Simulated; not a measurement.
# KCo2Se2: which magnetic order is lowest, part 2 of 2

Aim: find out whether KCo2Se2 carries moments, and which collinear order costs least.

Plane-wave spin-polarised DFT; first run at PBEsol with U = 3.5 eV on Co d; each input names its own settings.

So far, largest site moment (μB): step 2 (order 1, typed as ferro ++) 1.60; step 3 (start 2: antiferro +−) 1.83.

In doubt: couplings from runs with rigid moments are approximate, which bears on exchange couplings and what follows from them.

**4. Order 3, typed as antiferro q=(0,1/2,0) +−+−**

Level of this step: PBEsol with U = 3.5 eV on Co d; plane-wave spin-polarised DFT, collinear, default PAW files, self-consistent single point.

Wavevectors q are in fractions of the reciprocal vectors of the first cell as typed.

The shells start from the occupation matrices of the lowest run so far, in the hope that the orders share one orbital state.

The cell is doubled to 10 atoms to hold this order.

The input, input.yaml:

```yaml
crystal:
  lattice:
    - [-1.948806, 1.948806, 6.67027]
    - [3.897612, -3.897612, 13.34054]
    - [1.948806, 1.948806, -6.67027]
  atoms:
    - { symbol: K, position: [0.0, 0.0, 0.0] }
    - { symbol: K, position: [0.0, 0.5, 0.0] }
    - { symbol: Co, position: [0.25, 0.375, 0.5], spin: 3.0 }
    - { symbol: Co, position: [0.25, 0.875, 0.5], spin: -3.0 }
    - { symbol: Co, position: [0.75, 0.125, 0.5], spin: 3.0 }
    - { symbol: Co, position: [0.75, 0.625, 0.5], spin: -3.0 }
    - { symbol: Se, position: [0.349074, 0.174537, 0.0] }
    - { symbol: Se, position: [0.349074, 0.674537, 0.0] }
    - { symbol: Se, position: [0.650926, 0.325463, 0.0] }
    - { symbol: Se, position: [0.650926, 0.825463, 0.0] }
magnetization:
  spin_polarized: true
kpoints:
  mp_grid: { grid: [12, 6, 12] }
hamiltonian:
  xc: pbesol
  hubbard:
    occupation_matrices:
      a1_more:
        matrix:
          - [0.9805, 0.0, 0.0, -0.003, 0.0]
          - [0.0, 0.9523, 0.0, 0.0, 0.0]
          - [0.0, 0.0, 0.9794, 0.0, 0.0]
          - [-0.003, 0.0, 0.0, 0.9765, 0.0]
          - [0.0, 0.0, 0.0, 0.0, 0.9698]
      a1_less:
        matrix:
          - [0.8987, 0.0001, 0.0, 0.2044, 0.0]
          - [0.0001, 0.7429, 0.0, -0.0005, 0.0]
          - [0.0, 0.0, 0.1518, 0.0, 0.0004]
          - [0.2044, -0.0005, 0.0, 0.2165, 0.0]
          - [0.0, 0.0, 0.0004, 0.0, 0.9672]
      a2_more:
        matrix:
          - [0.9805, 0.0, 0.0, -0.003, 0.0]
          - [0.0, 0.9523, 0.0, 0.0, 0.0]
          - [0.0, 0.0, 0.9794, 0.0, 0.0]
          - [-0.003, 0.0, 0.0, 0.9765, 0.0]
          - [0.0, 0.0, 0.0, 0.0, 0.9698]
      a2_less:
        matrix:
          - [0.8987, 0.0, 0.0, 0.2044, 0.0]
          - [0.0, 0.7429, 0.0, 0.0, 0.0]
          - [0.0, 0.0, 0.1518, 0.0, 0.0]
          - [0.2044, 0.0, 0.0, 0.2165, 0.0]
          - [0.0, 0.0, 0.0, 0.0, 0.9672]
    sites:
      - { site: 2, l: d, u_eff: 3.5, starting_ns: [{ spin: up, occupation_matrix: a1_more }, { spin: down, occupation_matrix: a1_less }] }
      - { site: 3, l: d, u_eff: 3.5, starting_ns: [{ spin: up, occupation_matrix: a1_less }, { spin: down, occupation_matrix: a1_more }] }
      - { site: 4, l: d, u_eff: 3.5, starting_ns: [{ spin: up, occupation_matrix: a2_more }, { spin: down, occupation_matrix: a2_less }] }
      - { site: 5, l: d, u_eff: 3.5, starting_ns: [{ spin: up, occupation_matrix: a2_less }, { spin: down, occupation_matrix: a2_more }] }
    projectors: ortho-atomic
scf:
  occupations: { method: fermi_dirac, width: 0.05 }
  lower_state_search: "off"
checkpoint:
  write: ground.run
  compress: false
  write_wavefunctions: false
  write_every: 100000
```

On the command line:

```console
dft run input.yaml --threads 4 --pin off --max-ram 8192MiB --backend cpu --events-out ev --progress --plain --runs-dir out
```

Numbers of over 12 decimals in the logs are rounded to 6 here.

Log:

```text
[...]
Crystal: 10 atoms, lattice volume = 202.661 Å³
Basis set: ecut = 420 eV, 3949 PW (Γ), FFT grids on a1+a3, a2+2a3, a3
Bands: 98, of which v1, the nominal top of the filled ones, is band 75 counted from 1 (74 counted from 0)
Symmetry: 2 space group operations
k-points: 242 of 864 (time reversal used)
[...]
Free energy (F): -45097.456131 eV
[...]
Internal energy: -45097.442224 eV  (E = F + TS)
E sigma→0 (E₀):  -45097.449178 eV
Entropy (-TS):   -0.013907 eV (-1.391 meV/atom)
Fermi energy:    10.089184 eV
[...]
--- Specified on-site occupations, and those of the state reported ---
  electrons in the specified blocks: 31.3424 specified, 31.2895 found
[...]
Occupation matrices written to <dir>
[key lines of the parts left out:]
SCF converged after 29 iterations
Magnetization: 0.0000 μB (75.0000 up, 75.0000 down)
```

It took 2.7 min on 4 threads of Intel Xeon Platinum 8559C (Emerald Rapids), shared host; peak memory 5.9 GiB.

Site moment by atom:

| atom | site moment (μB) |
| --- | --- |
| K1 | 0.00 |
| K2 | 0.00 |
| Co3 | 1.88 |
| Co4 | -1.88 |
| Co5 | 1.88 |
| Co6 | -1.88 |
| Se7 | 0.05 |
| Se8 | -0.05 |
| Se9 | 0.05 |
| Se10 | -0.05 |

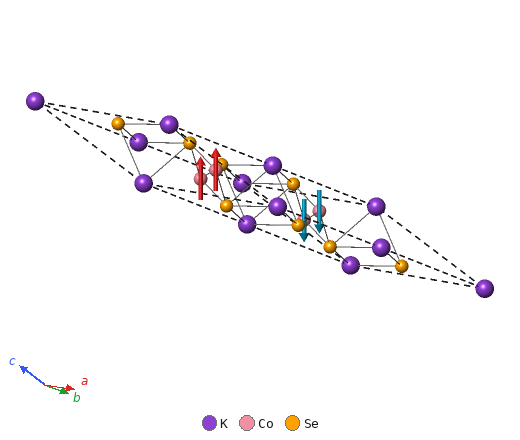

Site moment as arrows, the longest 1.88 μB. Up and down stand for the sign. Arrows give size and sign along the axis of quantisation, drawn up and down the page. The two directions have two colours. Bonds to atoms that aren't drawn are left out. Some periodic images of atoms are drawn too.

The run ends antiferromagnetic, with moments up to 1.88 μB, 16.2 meV an atom below the first run in free energy.

**5. Run 4 (antiferro q=(0,0,1/2) +−+−)**

To compare like with like, the orbital state of the lowest run so far is carried over.

The cell is doubled to 10 atoms to hold this order.

This run holds the same structure in another cell (b 14.434 → 7.217 Å, c 7.217 → 14.434 Å).

input.yaml, the sections that differ from step 4:

```yaml
crystal:
  lattice:
    - [-1.948806, 1.948806, 6.67027]
    - [1.948806, -1.948806, 6.67027]
    - [3.897612, 3.897612, -13.34054]
  atoms:
    - { symbol: K, position: [0.0, 0.0, 0.0] }
    - { symbol: K, position: [0.0, 0.0, 0.5] }
    - { symbol: Co, position: [0.25, 0.75, 0.25], spin: 3.0 }
    - { symbol: Co, position: [0.25, 0.75, 0.75], spin: -3.0 }
    - { symbol: Co, position: [0.75, 0.25, 0.25], spin: 3.0 }
    - { symbol: Co, position: [0.75, 0.25, 0.75], spin: -3.0 }
    - { symbol: Se, position: [0.349074, 0.349074, 0.0] }
    - { symbol: Se, position: [0.349074, 0.349074, 0.5] }
    - { symbol: Se, position: [0.650926, 0.650926, 0.0] }
    - { symbol: Se, position: [0.650926, 0.650926, 0.5] }
kpoints:
  mp_grid: { grid: [12, 12, 6] }
# magnetization, hamiltonian, scf, checkpoint: as in step 4
```

Log:

```text
[...]
with nothing else changed it takes a maximum of at least 8.30 GiB, with nothing to spare, and 9.13 GiB leaves up to a tenth: --max-ram 9.13GiB where that set the maximum, else more of the term that did, and with no share typed, where 9.13 GiB is over 0.88 of the host's memory or its container's limit, a share of 0.88 or more that holds the maximum too (--max-ram-frac F), where one does; The budget is ten elevenths of [...]
```

Run time: 4.6 s. Hardware: 4 threads; peak memory 2.7 GiB.

The run ended with an error.

The program's message: “Error: memory limit exceeded: the `scf loop` phase needs 8.29 GiB against the run's memory maximum of 8.00 GiB; largest carriers: wavefunctions 5.04 GiB, hubbard atomic tables 2.21 GiB, unmodelled-tai …”

The program's reason: memory limit exceeded: the `scf loop` phase needs 8.29 GiB against the run's memory maximum of 8.00 GiB.

**6. Start 5: ferro ++**

A self-consistent run from these starting moments shows which magnetic state they lead to.

The same order again, its shells started from the orbital state of the lowest run.

The input, input.yaml:

```yaml
crystal:
  lattice:
    - [-1.948806, 1.948806, 6.67027]
    - [1.948806, -1.948806, 6.67027]
    - [1.948806, 1.948806, -6.67027]
  atoms:
    - { symbol: K, position: [0.0, 0.0, 0.0] }
    - { symbol: Co, position: [0.25, 0.75, 0.5], spin: 3.0 }
    - { symbol: Co, position: [0.75, 0.25, 0.5], spin: 3.0 }
    - { symbol: Se, position: [0.349074, 0.349074, 0.0] }
    - { symbol: Se, position: [0.650926, 0.650926, 0.0] }
magnetization:
  spin_polarized: true
kpoints:
  mp_grid: { grid: [12, 12, 12] }
hamiltonian:
  xc: pbesol
  hubbard:
    occupation_matrices:
      a1_more:
        matrix:
          - [0.9805, 0.0, 0.0, -0.003, 0.0]
          - [0.0, 0.9523, 0.0, 0.0, 0.0]
          - [0.0, 0.0, 0.9794, 0.0, 0.0]
          - [-0.003, 0.0, 0.0, 0.9765, 0.0]
          - [0.0, 0.0, 0.0, 0.0, 0.9698]
      a1_less:
        matrix:
          - [0.8987, 0.0001, 0.0, 0.2044, 0.0]
          - [0.0001, 0.7429, 0.0, -0.0005, 0.0]
          - [0.0, 0.0, 0.1518, 0.0, 0.0004]
          - [0.2044, -0.0005, 0.0, 0.2165, 0.0]
          - [0.0, 0.0, 0.0004, 0.0, 0.9672]
      a2_more:
        matrix:
          - [0.9805, 0.0, 0.0, -0.003, 0.0]
          - [0.0, 0.9523, 0.0, 0.0, 0.0]
          - [0.0, 0.0, 0.9794, 0.0, 0.0]
          - [-0.003, 0.0, 0.0, 0.9765, 0.0]
          - [0.0, 0.0, 0.0, 0.0, 0.9698]
      a2_less:
        matrix:
          - [0.8987, 0.0, 0.0, 0.2044, 0.0]
          - [0.0, 0.7429, 0.0, 0.0, 0.0]
          - [0.0, 0.0, 0.1518, 0.0, 0.0]
          - [0.2044, 0.0, 0.0, 0.2165, 0.0]
          - [0.0, 0.0, 0.0, 0.0, 0.9672]
    sites:
      - { site: 1, l: d, u_eff: 3.5, starting_ns: [{ spin: up, occupation_matrix: a1_more }, { spin: down, occupation_matrix: a1_less }] }
      - { site: 2, l: d, u_eff: 3.5, starting_ns: [{ spin: up, occupation_matrix: a2_more }, { spin: down, occupation_matrix: a2_less }] }
    projectors: ortho-atomic
scf:
  occupations: { method: fermi_dirac, width: 0.05 }
  lower_state_search: "off"
checkpoint:
  write: ground.run
  compress: false
  write_wavefunctions: false
  write_every: 100000
```

Log:

```text
[...]
Crystal: 5 atoms, lattice volume = 101.331 Å³
Basis set: ecut = 420 eV, 1971 PW (Γ), FFT grids on a1+a3, a2+a3, a3
Bands: 49, of which v1, the nominal top of the filled ones, is band 38 counted from 1 (37 counted from 0)
Symmetry: 2 space group operations
k-points: 476 of 1728 (time reversal used)
[...]
Free energy (F): -22548.660216 eV
[...]
Internal energy: -22548.645062 eV  (E = F + TS)
E sigma→0 (E₀):  -22548.652639 eV
Entropy (-TS):   -0.015154 eV (-3.031 meV/atom)
Fermi energy:    10.035103 eV
[...]
--- Specified on-site occupations, and those of the state reported ---
  electrons in the specified blocks: 15.6712 specified, 15.6063 found
[...]
Occupation matrices written to <dir>
[key lines of the parts left out:]
SCF converged after 21 iterations
Magnetization: 4.5281 μB (39.7640 up, 35.2360 down)
```

The job ended after 1.9 min (4 threads; peak memory 3.6 GiB; 7.6 min of CPU time).

The run ends ferromagnetic, with moments up to 1.94 μB, 2.59 meV an atom below the first run in free energy.

It lies 2.59 meV an atom below the earlier run of this order.

For the largest site moment, step 2 gave 1.60 μB; this run, with lower state search off and start orbitals matrices of the lowest run, gives 1.94 μB (+21 %).

**7. Ranking**

Lowest of the starts tried; no proof of the ground state. Ranking, by row:

| typed order | final state | order kept | energy over the lowest (meV an atom) | energy (meV a magnetic atom) | largest moment (μB) | net moment (μB a cell) | atoms |
| --- | --- | --- | --- | --- | --- | --- | --- |
| antiferro +- | antiferromagnetic | yes | 0 | 0 | 1.829 | 0 | 5 |
| antiferro q=(0,1/2,0) +-+- | antiferromagnetic | yes | 6.342 | 15.85 | 1.877 | 0 | 10 |
| ferro ++ | ferromagnetic | yes | 19.91 | 49.78 | 1.938 | 4.528 | 5 |

**8. Do the couplings give these energies?**

Couplings from a run on the lowest state (rigid moments), for some of the shells:

| pair | distance (Å) | mean J (meV) | range within the shell (meV) |
| --- | --- | --- | --- |
| Co–Co | 2.76 | -5.25 | 0 |
| Co–Co | 3.90 | -2.57 | 16 |
| Co–Co | 5.51 | 0.0670 | 0 |
| Co–Co | 6.16 | -0.204 | 0.30 |
| Co–Co | 6.67 | -0.885 | 1.2 |
| Co–Co | 7.22 | -0.185 | 0 |
| Co–Co | 7.73 | -0.0955 | 0.12 |
| Co–Co | 7.80 | -0.226 | 0.87 |

With E = −Σ J e·e over ordered pairs, summed pair by pair out to 11.69 Å, the orders cost (meV a magnetic atom):

| typed order | self-consistent | from the couplings |
| --- | --- | --- |
| antiferro +- | 0.0 | 0.0 |
| antiferro q=(0,1/2,0) +-+- | 15.9 | 42.3 |
| ferro ++ | 49.8 | 51.7 |

**9. What came out**

```yaml
lowest_state_found: antiferromagnetic (typed antiferro +−)
largest_site_moment_in_that_state: 1.83 μB
net_moment_a_cell_in_that_state: 0 μB
next_state: antiferromagnetic, 15.9 meV a magnetic atom higher
```

Of the runs that finished, the antiferromagnetic state from the start «antiferro +−» lies lowest, with moments up to 1.83 μB, 16 meV a magnetic atom below the next, another antiferromagnetic state. The moments on Co change by no more than 6 % between the orders, so they keep their size. A coupling run on the lowest state with moments reads a negative rotation (-50 meV a cell at q = (0.21, -0.21, 0.21) of its cell, a point of a coarse mesh), so another order, collinear or not, may lie lower; for orders in the ranking the self-consistent energies outweigh this reading. Some runs did not keep the orbital occupations they were started from; how far that moves their energies was not tested. The couplings rank the orders as the self-consistent runs do; the largest miss is 26.4 meV, on an order at 15.9 meV. Not in the ranking, since the run did not finish: «antiferro q=(0,0,1/2) +−+−».

Caveats: Only free energies at a smearing of 0.05 eV are compared; with states at the Fermi level the differences shift at zero width. Only the starts of this study were tried, which is no proof of the ground state: further patterns and wavevectors are not in the ranking. The cell is a computed entry of a database, at its computed volume; whether it is the phase that this substance takes at low temperature was not checked, so the results belong to this structure alone. The program's own search for lower states was off in the run that this rests on. This state has no gap, for one spin at least. Whether the real crystal is a metal was not checked: correlation or a distortion that this level or cell lacks can open a gap in such compounds, and a U can create order in a metal.

[Logs and program files are shortened in this print: banners, set-up blocks, solver, clock and traceback lines can be left out without a mark of their own.]

[Logs are printed without paths, hosts, clocks, repeated set-up lines and the standing remarks that a program may print on its own settings, such as how far it seeks lower states.]

[Hosts, paths, dates, database ids (printed as entryN), source tags and the programs' standing remarks are cut or masked in the printed files.]

[Where a cell is said to come from a database of computed structures, the database is the Materials Project.]
